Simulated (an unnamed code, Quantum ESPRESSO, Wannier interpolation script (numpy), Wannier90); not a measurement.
# Berry curvature and Hall response of MnAs, part 2 of 4

Aim: the intrinsic anomalous Hall and Nernst conductivities of MnAs, and how far they are converged.

Quantum ESPRESSO and Wannier90; PBE, plane waves, spinors with spin–orbit coupling; Wannier interpolation.

So far. Step 2 (SCF on spinors): The run ends ferromagnetic, in the typed pattern.

The database entry behind the starting cell differs from later determinations by our own check (0.1 to 0.3 % short, probably kX units), so it need not match the best structure at ambient conditions.

## Step 7: Check of the interpolation

Level of this step: PBE plane-wave DFT on spinors with spin-orbit coupling, PseudoDojo norm-conserving fully relativistic potentials; Wannier interpolation (Wannier90).

Before any sum the model is held against the path.

Input file w.win:

```
(the same file with)
geninterp = true
```

Started as:

```console
$ OMP_NUM_THREADS=1 postw90.x w > geninterp.out
```

Log:

```text
[excerpt: banners, tables of k-points and intermediate centres left out]
                                    SYSTEM
                                    ------
                              Lattice Vectors (Ang)
                    a_1     3.710000   0.000000   0.000000
                    a_2    -1.855000   3.212954   0.000000
                    a_3     0.000000   0.000000   5.691000
                   Unit Cell Volume:      67.83706  (Ang^3)
                        Reciprocal-Space Vectors (Ang^-1)
                    b_1     1.693581   0.977789  -0.000000
                    b_2     0.000000   1.955579   0.000000
                    b_3     0.000000  -0.000000   1.104056
 *----------------------------------------------------------------------------*
 |   Site       Fractional Coordinate          Cartesian Coordinate (Ang)     |
 +----------------------------------------------------------------------------+
 | mn   1   0.00000   0.00000   0.00000   |    0.00000   0.00000   0.00000    |
 | mn   2   0.00000   0.00000   0.50000   |    0.00000   0.00000   2.84550    |
 | as   1   0.33333   0.66667   0.25000   |   -0.00000   2.14197   1.42275    |
 | as   2   0.66667   0.33333   0.75000   |    1.85500   1.07098   4.26825    |
 *----------------------------------------------------------------------------*
 *-------------------------------- POSTW90 -----------------------------------*
 |  Number of Wannier Functions               :                52             |
 |  Number of electrons per state             :                 1             |
 |  Scissor shift applied to conduction bands :             0.000             |
 |  Number of valence bands                   :       not defined             |
 |  Fermi energy (eV)                         :             0.000             |
[... cut ...]
 *----------------------------------------------------------------------------*
 *----------------------------------------------------------------------------*
 *------------------------Generic Band Interpolation--------------------------*
 |  Compute Properties at given k-points      :                 T             |
 |  Calculate band gradients                  :                 F             |
 |  Write data into a single file             :                 T             |
 *----------------------------------------------------------------------------*
 *---------------------------------- K-MESH ----------------------------------*
 +----------------------------------------------------------------------------+
 |                    Distance to Nearest-Neighbour Shells                    |
 |                    ------------------------------------                    |
 |          Shell             Distance (Ang^-1)          Multiplicity         |
 |          -----             -----------------          ------------         |
 +----------------------------------------------------------------------------+
 | The b-vectors are chosen automatically                                     |
 | The following shells are used:                       1,  2                 |
 +----------------------------------------------------------------------------+
 |                        Shell   # Nearest-Neighbours                        |
 |                        -----   --------------------                        |
 |                          1               2                                 |
 |                          2               6                                 |
 +----------------------------------------------------------------------------+
 | Completeness relation is fully satisfied [Eq. (B1), PRB 56, 12847 (1997)]  |
 +----------------------------------------------------------------------------+
 |                  b_k Vectors (Ang^-1) and Weights (Ang^2)                  |
 |                  ----------------------------------------                  |
 |            No.         b_k(x)      b_k(y)      b_k(z)        w_b           |
 |            ---        --------------------------------     --------        |
 +----------------------------------------------------------------------------+
 |                           b_k Directions (Ang^-1)                          |
 |                           -----------------------                          |
 |            No.           x           y           z                         |
 |            ---        --------------------------------                     |
 +----------------------------------------------------------------------------+
 Reading restart information from file w.chk :
 written on   at 23:26:01 ... done
 *---------------------------------------------------------------------------*
 |                      Generic Band Interpolation routines                  |
 *---------------------------------------------------------------------------*
 |                                All done.                                  |
 *---------------------------------------------------------------------------*
 *===========================================================================*
 *===========================================================================*
 All done: postw90 exiting
```

Wannier model against the run's bands. Electronic bands along the path, in eV, zero at the Fermi level; # counts the bands kept:

```
point    #17    #18    #19    #20    #21   #22   #23   #24
    Γ  -0.07   0.07   0.07   0.31   0.32  0.61  0.61  1.31
    M  -2.10  -2.06  -1.79  -1.29  -0.72  0.73  0.80  0.86
    K  -2.21  -1.81  -0.63  -0.63   0.02  0.03  0.04  0.75
    Γ  -0.07   0.07   0.07   0.31   0.32  0.61  0.61  1.31
    A  -1.14  -1.14   0.48   0.48   0.48  0.48  0.78  0.78
    L  -2.08  -2.08  -0.04  -0.04   0.36  0.36  1.04  1.04
```

The same for DFT:

```
point    #17    #18    #19    #20    #21   #22   #23   #24
    Γ  -0.07   0.07   0.07   0.31   0.32  0.61  0.61  1.31
    M  -2.10  -2.06  -1.79  -1.29  -0.72  0.73  0.80  0.86
    K  -2.21  -1.81  -0.57  -0.57   0.03  0.14  0.14  0.76
    Γ  -0.07   0.07   0.07   0.31   0.32  0.61  0.61  1.31
    A  -1.14  -1.14   0.48   0.48   0.48  0.48  0.77  0.77
    L  -2.08  -2.08  -0.03  -0.03   0.37  0.37  1.04  1.04
```

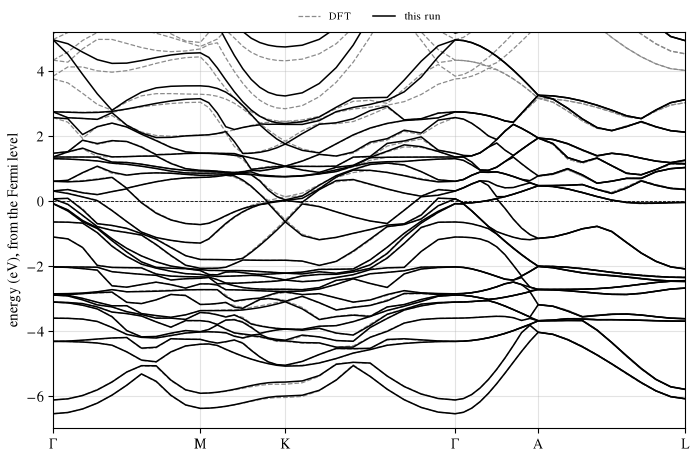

Electronic bands along the path; dashed: DFT.

Numbers from this step:

```
miss along the path near the Fermi energy, r.m.s.  : 0.0151 eV
miss along the path near the Fermi energy, largest : 0.0953 eV
```

## Step 8: Hall conductivity by postw90

postw90 sums the same curvature point by point at zero temperature, here on a coarse mesh as a check of size and sign.

Input file w.win:

```
(the same file with)
berry = true
berry_task = ahc
berry_kmesh = 16 16 12
berry_curv_adpt_kmesh = 3
berry_curv_adpt_kmesh_thresh = 50
fermi_energy_min = 12.5363
fermi_energy_max = 14.5363
fermi_energy_step = 0.1
```

Started as:

```console
$ OMP_NUM_THREADS=1 mpirun -n 4 postw90.x w > ahc.out
```

Log:

```text
[excerpt: banners, tables of k-points and intermediate centres left out]
                                    SYSTEM
                                    ------
                              Lattice Vectors (Ang)
                    a_1     3.710000   0.000000   0.000000
                    a_2    -1.855000   3.212954   0.000000
                    a_3     0.000000   0.000000   5.691000
                   Unit Cell Volume:      67.83706  (Ang^3)
                        Reciprocal-Space Vectors (Ang^-1)
                    b_1     1.693581   0.977789  -0.000000
                    b_2     0.000000   1.955579   0.000000
                    b_3     0.000000  -0.000000   1.104056
 *----------------------------------------------------------------------------*
 |   Site       Fractional Coordinate          Cartesian Coordinate (Ang)     |
 +----------------------------------------------------------------------------+
 | mn   1   0.00000   0.00000   0.00000   |    0.00000   0.00000   0.00000    |
 | mn   2   0.00000   0.00000   0.50000   |    0.00000   0.00000   2.84550    |
 | as   1   0.33333   0.66667   0.25000   |   -0.00000   2.14197   1.42275    |
 | as   2   0.66667   0.33333   0.75000   |    1.85500   1.07098   4.26825    |
 *----------------------------------------------------------------------------*
 *-------------------------------- POSTW90 -----------------------------------*
 |  Number of Wannier Functions               :                52             |
 |  Number of electrons per state             :                 1             |
 |  Scissor shift applied to conduction bands :             0.000             |
 |  Number of valence bands                   :       not defined             |
 |  Fermi energy     :      21 steps from   12.536 to   14.536 eV             |
[... cut ...]
 ==========  -186.3512     7.8192    -0.0000
 Fermi energy (ev):   13.5363
  Points triggering refinement:   30( 0.98%)
 AHC (S/cm)       x          y          z
 ==========  -164.7452    -5.1568     2.2335
 Fermi energy (ev):   13.6363
  Points triggering refinement:   29( 0.94%)
 AHC (S/cm)       x          y          z
 ==========  -218.2694    20.2429     0.0000
 Fermi energy (ev):   13.7363
  Points triggering refinement:   47( 1.53%)
 AHC (S/cm)       x          y          z
 ==========  -212.5789     6.9503     0.1191
 Fermi energy (ev):   13.8363
  Points triggering refinement:   13( 0.42%)
 AHC (S/cm)       x          y          z
 ==========  -188.8429    11.8992     0.0000
 Fermi energy (ev):   13.9363
  Points triggering refinement:   30( 0.98%)
 AHC (S/cm)       x          y          z
 ==========   -46.3393   -23.4474    -0.0000
 Fermi energy (ev):   14.0363
  Points triggering refinement:   24( 0.78%)
 AHC (S/cm)       x          y          z
 ==========   -43.5211    13.4302    -0.0000
 Fermi energy (ev):   14.1363
  Points triggering refinement:   62( 2.02%)
 AHC (S/cm)       x          y          z
 ==========  -311.9022   -41.3792     0.0000
 Fermi energy (ev):   14.2363
  Points triggering refinement:   40( 1.30%)
 AHC (S/cm)       x          y          z
 ==========    89.8614    11.6456    -0.0000
 Fermi energy (ev):   14.3363
  Points triggering refinement:   34( 1.11%)
 AHC (S/cm)       x          y          z
 ==========  -426.4997   -23.5399     0.0000
 Fermi energy (ev):   14.4363
  Points triggering refinement:  158( 5.14%)
 AHC (S/cm)       x          y          z
 ========== -1020.8562   -22.2547    -0.0000
 Fermi energy (ev):   14.5363
  Points triggering refinement:  112( 3.65%)
 AHC (S/cm)       x          y          z
 ==========  -463.0801   -31.5252    -1.3903
 *===========================================================================*
 *===========================================================================*
 All done: postw90 exiting
```

T = 0 K, mesh [16, 16, 12]. Anomalous Hall conductivity against shift of the Fermi energy, zero at the Fermi energy typed for the model:

```
shift of the Fermi energy (eV)  yz (S/cm)  zx (S/cm)
                        -1.000       45.2       -8.7
                        -0.900      -15.3       -1.2
                        -0.800        -55       -4.4
                        -0.700       -142       77.2
                        -0.600       -113        5.5
                        -0.500       -103       -0.1
                        -0.400       -107       -0.6
                        -0.300       -132       -2.6
                        -0.200       -105        0.5
                        -0.100       -186        7.8
                         0.000       -165       -5.2
                         0.100       -218       20.2
                         0.200       -213          7
                         0.300       -189       11.9
                         0.400      -46.3      -23.4
                         0.500      -43.5       13.4
                         0.600       -312      -41.4
                         0.700       89.9       11.6
                         0.800       -426      -23.5
                         0.900      -1021      -22.3
                         1.000       -463      -31.5
```

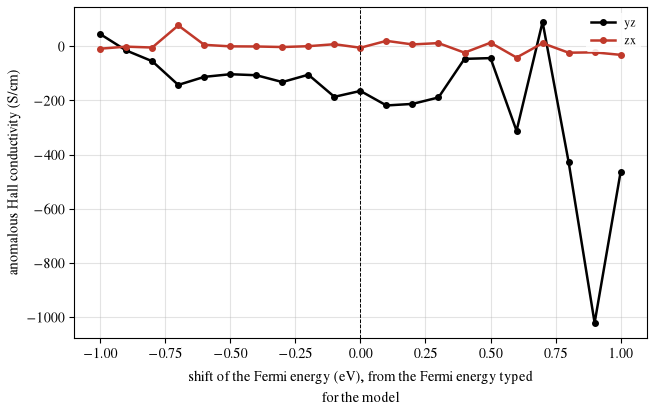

Anomalous Hall conductivity against shift of the Fermi energy.

The scan is centred on the Fermi energy typed for the model. At zero temperature and on this coarse mesh it is a rough check: at zero shift it gives (-165, -5, 2) S/cm, and the dense sum at 300 K, made further on, gives (-105, 0, 0) at a Fermi energy moved by -19 meV.

(Part 2 of 4 ends here.)

[Logs and program files are shortened in this print: banners, set-up blocks, solver, clock and traceback lines can be left out without a mark of their own.]

[Logs are printed without paths, hosts, clocks, repeated set-up lines and the standing remarks that a program may print on its own settings, such as how far it seeks lower states.]

[Hosts, paths, dates, database ids (printed as entryN), source tags and the programs' standing remarks are cut or masked in the printed files.]

[Where a cell is said to come from a database of computed structures, the database is the Materials Project.]

[Lattice constants of own cells that a recipe calls measured were typed without a cited source.]

[This study's Quantum ESPRESSO runs used version 7.5.]
